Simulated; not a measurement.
**Li3ClO: single-point calculation**

- system: Li3ClO (Pm-3m, 5 atoms in the cell)
- method: DFT, r2SCAN, plane waves, PAW, no spin polarisation

The structure derives from a Materials Project entry. The geometry comes from this level: r2SCAN. It belongs to a series of runs on one base structure; here: kpoints.mp_grid.grid = [4, 4, 4]. Figures and captions count atoms from 1; the log counts them from 0 in places.

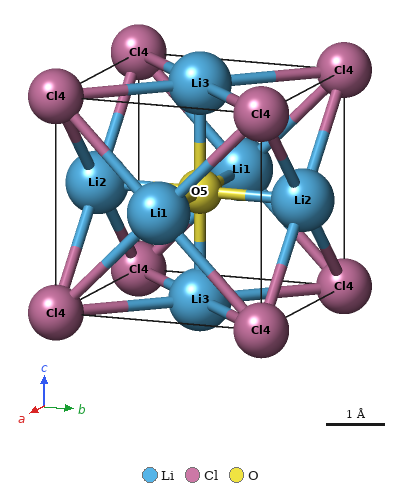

The structure as given in the input (ball-and-stick view of the cell of the calculation, seen slightly off an axis; atoms are numbered from 1 in the order of the input).

### Input
```yaml
crystal:
  lattice:
    - [3.8489603006, 0.0, 0.0]
    - [0.0, 3.8489603006, 0.0]
    - [0.0, 0.0, 3.8489603006]
  atoms:
    - { symbol: Li, position: [0.0, 0.5, 0.5] }
    - { symbol: Li, position: [0.5, 0.0, 0.5] }
    - { symbol: Li, position: [0.5, 0.5, 0.0] }
    - { symbol: Cl, position: [0.0, 0.0, 0.0] }
    - { symbol: O, position: [0.5, 0.5, 0.5] }
kpoints:
  mp_grid: { grid: [4, 4, 4] }
hamiltonian:
  xc: r2scan
scf:
  occupations: { method: fixed }
  n_extra_bands: 5
output:
  forces: true
  stress: true
  eigenvalues: true
```

Run on 4 threads of Arm Neoverse N1, 112 GiB of memory available, shared host.

Launched with:
```bash
dft run input.yaml --threads 4 --pin off --max-ram 4608MiB --backend cpu --events-out ev --progress --plain --runs-dir out
```

### Log
```
scf.n_extra_bands = 5 over 11 filled bands (N_el = 22.0): the run solves 16 bands
Engine: dft, aarch64-unknown-linux-gnu
Pseudopotentials: kind: paw
Pseudopotential: Li, paw, valence charge 3, recommended cutoff 500 eV (meta_gga), Li.paw
Pseudopotential: Cl, paw, valence charge 7, recommended cutoff 500 eV (meta_gga), Cl.paw
Pseudopotential: O, paw, valence charge 6, recommended cutoff 500 eV (meta_gga), O.paw
Functional definition: r2SCAN
  parameter k0 = 0.174
  parameter k1 = 0.065
  parameter a1 = 4.9479
  exchange = r2scan_x(k0 = k0, k1 = k1, a1 = a1)
  correlation = r2scan_c
Crystal: 5 atoms, lattice volume = 57.020 Å³
Basis set: ecut = 500 eV, 1419 PW (Γ), exchange–correlation on 120×120×120 points (64 copies of the dense FFT grid, shifted against one another)
Bands: 16, of which v1, the nominal top of the filled ones, is band 11 counted from 1 (10 counted from 0)
Symmetry: 48 space group operations
Space group: Pm-3m (ITA 221), of the structure as read, at distance tolerance 3.8e-5 Å
k-points: 10 of 64
Non-local potential: Li, projectors of the file, l = 0: 3, l = 1: 2, l = 2: 1
Non-local potential: Cl, projectors of the file, l = 0: 2, l = 1: 2, l = 2: 2
Non-local potential: O, projectors of the file, l = 0: 2, l = 1: 2, l = 2: 1
PAW form: soft (Blöchl's): semilocal exchange-correlation on the pseudo side does not see the compensation charge
PAW frozen core: Cl, regenerated for the run's functional (the file was generated under x = pbe(κ = 0.804, μ = 0.2195149727645171), c = pbe(β = 0.06672455060314922))
PAW frozen core: O, regenerated for the run's functional (the file was generated under x = pbe(κ = 0.804, μ = 0.2195149727645171), c = pbe(β = 0.06672455060314922))
PAW one-centre angular grid: Li, 302 points (default); XC on 327 of its mesh's 2665 points in the sphere
PAW one-centre angular grid: Cl, 302 points (default); XC on 160 Gauss nodes
PAW one-centre angular grid: O, 302 points (default); XC on 160 Gauss nodes
Initial density: superposition of atomic densities (neutral atoms: chi_scale 0, normalization atom), corrected by the library's trained network
Initial wavefunctions: pseudopotential atomic-orbital guess
Functional: x = r2scan, c = r2scan; τ floored in thin density (d = 2e-4 eV/Å³)
SCF iter   1: F=—  HF=-2274.753691 eV  |F-HF|=—  |Δ(HF+E_count)|=         —  Δρ=6.00e-3  dr2=2.06e-2  dr2_τ=6.69e-2  ethr=1.77e-3  ⟨swp⟩=5.1  Hψ=766  notcnv=0  defer=24
preconditioner: auto → Resta (q_TF=auto, 2.328 Å⁻¹)  ε∞=2.9  [insulator: Δε(μ)=5.773 eV  Ē_g=14.264 eV  n_scr=18 (ndim 8)  ℏωp=19.7 eV  f_vac=0.000  ε∞_Penn≈2.9]
SCF iter   2: F=—  HF=-2274.866459 eV  |F-HF|=—  |Δ(HF+E_count)|=   1.13e-1  Δρ=3.43e-3  dr2=3.57e-3  dr2_τ=4.89e-4  ethr=9.36e-5  ⟨swp⟩=2.8  Hψ=390  notcnv=0  defer=26
SCF iter   3: F=—  HF=-2274.866371 eV  |F-HF|=—  |Δ(HF+E_count)|=   8.85e-5  Δρ=1.06e-3  dr2=5.40e-4  dr2_τ=4.01e-5  ethr=1.62e-5  ⟨swp⟩=2.0  Hψ=173  notcnv=0  defer=27
SCF iter   4: F=—  HF=-2274.866368 eV  |F-HF|=—  |Δ(HF+E_count)|=   2.23e-6  Δρ=2.85e-4  dr2=3.70e-5  dr2_τ=4.74e-6  ethr=2.45e-6  ⟨swp⟩=2.1  Hψ=212  notcnv=0  defer=27
SCF iter   5: F=—  HF=-2274.866370 eV  |F-HF|=—  |Δ(HF+E_count)|=   1.86e-6  Δρ=5.93e-5  dr2=2.08e-6  dr2_τ=2.02e-7  ethr=1.68e-7  ⟨swp⟩=2.1  Hψ=200  notcnv=0  defer=10
SCF iter   6: F=-2274.866371 eV  HF=-2274.866371 eV  |F-HF|=2.17e-8  |Δ(HF+E_count)|=   6.10e-7  Δρ=1.18e-5  dr2=5.99e-8  dr2_τ=5.62e-9  ethr=4.55e-10  ⟨swp⟩=7.7  Hψ=870  notcnv=0
SCF 1 converged in 6 iterations: F = -2274.866371 eV  dr2 = 5.99e-8
  greatest PAW one-centre occupation: 0.999 electrons in one spin orbital (limit 2), on the Li atom at site 2 (counted from 0), in its partial waves of l = 0
```

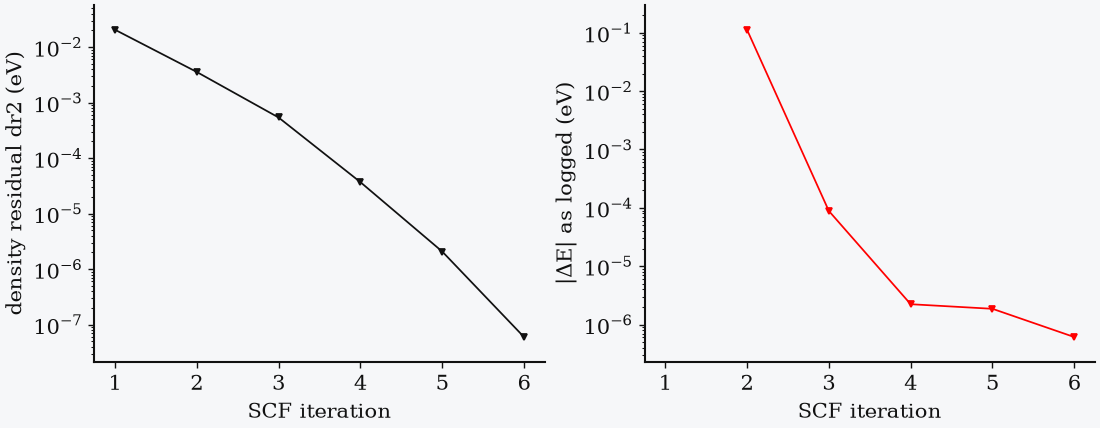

Convergence of the self-consistent field: density residual dr2 and size of the energy change against the SCF iteration. The residual falls at every step.

```
SCF converged after 6 iterations
Free energy (F): -2274.866371 eV
Harris-Foulkes:  -2274.866371 eV  (|F-HF|=2.17e-8)
Internal energy: -2274.866371 eV  (E = F + TS)
E sigma→0 (E₀):  -2274.866371 eV
Fermi energy:    3.061677 eV
--- Per-component energies (eV) ---
  E_band       = -287.213871
  E_kinetic    = 407.876469
  E_local      = -919.031054  (includes V_loc(G=0)·N_el)
  E_nonlocal   = -23.726465
  E_hartree    = 300.563667
  E_xc         = -212.257463
  E_vxc        = -290.381452  (∫ρ·V_xc dr)
  E_paw        = -892.166476  (= ΣΔE_a)
  E_vpaw       = -80.219911  (= ΣTr[D̂ρ^β])
  E_aug_tail   = 0.000923  (compensation charges beyond the density's cutoff)
  E_vtau       = 17.144795  (kinetic-family band-sum trace: ∫τ·v_τ [+ j·A + Jᵃ·Aᵃ] dr)
  E_ewald      = -935.957623
  E_core_change = -0.168348  (= ΣΔE_core)
  E_smearing   = -0.000000  (= −TS)
  E_closure    = -0.000000  (closes the sum)
  Σ components = -2274.866371   (vs F -2274.866371, Δ=0.00e0)
--- Forces (eV/Å), atoms counted from 1 ---
  atom   1  Li     0.00000000     0.00000000     0.00000000
  atom   2  Li     0.00000000    -0.00000000    -0.00000000
  atom   3  Li     0.00000000    -0.00000000     0.00000000
  atom   4  Cl    -0.00000000     0.00000000    -0.00000000
  atom   5  O      0.00000000    -0.00000000     0.00000000
  max |Σ_I F_I| component: 2.08e-29 eV/Å
--- Stress (GPa, compression-positive) ---
        0.048307      -0.000000      -0.000000
        0.000000       0.048307       0.000000
        0.000000       0.000000       0.048307
  P = ⅓ Tr σ = 0.0483 GPa (0.483 kbar)
--- Band table (eV; the first three rows and the last of 10) ---
  k-point 0: bands = ["-41.6640", "-41.5887", "-41.5887", "-13.0233", "-12.0017", "-0.1368", "-0.1368", "-0.1368", "2.5265", "2.5265", "2.5265", "8.8721", "10.6544", "10.6544", "15.7928", "15.7928"]
  k-point 1: bands = ["-41.6541", "-41.5978", "-41.5885", "-12.9309", "-12.1085", "-0.4146", "0.1220", "0.1220", "2.2540", "2.2811", "2.2811", "9.6938", "10.3900", "12.0905", "13.6527", "13.6527"]
  k-point 2: bands = ["-41.6384", "-41.6126", "-41.5884", "-12.8105", "-12.2420", "-0.7142", "0.4794", "0.4794", "1.9291", "1.9291", "2.1130", "10.1552", "10.4936", "12.8199", "12.8199", "13.5136"]
  k-point 9: bands = ["-41.6117", "-41.6117", "-41.6117", "-12.9528", "-11.9466", "-0.7786", "-0.7786", "-0.7786", "2.3268", "2.3268", "2.3268", "12.6452", "12.6452", "12.6452", "12.9588", "12.9588"]
```

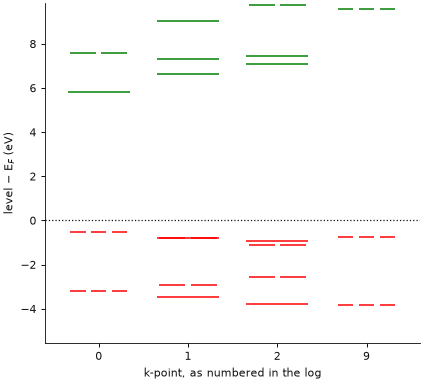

Kohn–Sham levels near the Fermi level (dotted) at the few k-points that the log prints; levels within 0.02 eV of each other stand side by side. Among these points the highest filled and lowest empty levels are 6.35 eV apart; the gap on the full mesh, 5.61 eV, has an edge at a point that isn't printed.

### Summary

| quantity | value |
| --- | --- |
| outcome | converged |
| space group (tolerance 0.01 Å) | Pm-3m (221) |
| electrons treated | 22 |
| free energy | −2274.8664 eV |
| Fermi energy | 3.062 eV |
| gap on the k-point mesh | 5.61 eV |
| pressure | 0.05 GPa |
| largest force (length of the vector) | under 0.001 eV/Å |
| wall time | 1.4 s (CPU time 4.3 s) |
| peak memory | 0.42 GiB |

### Remarks

Settings chosen away from the usual ones: kpoints.mp_grid.grid = [4, 4, 4].
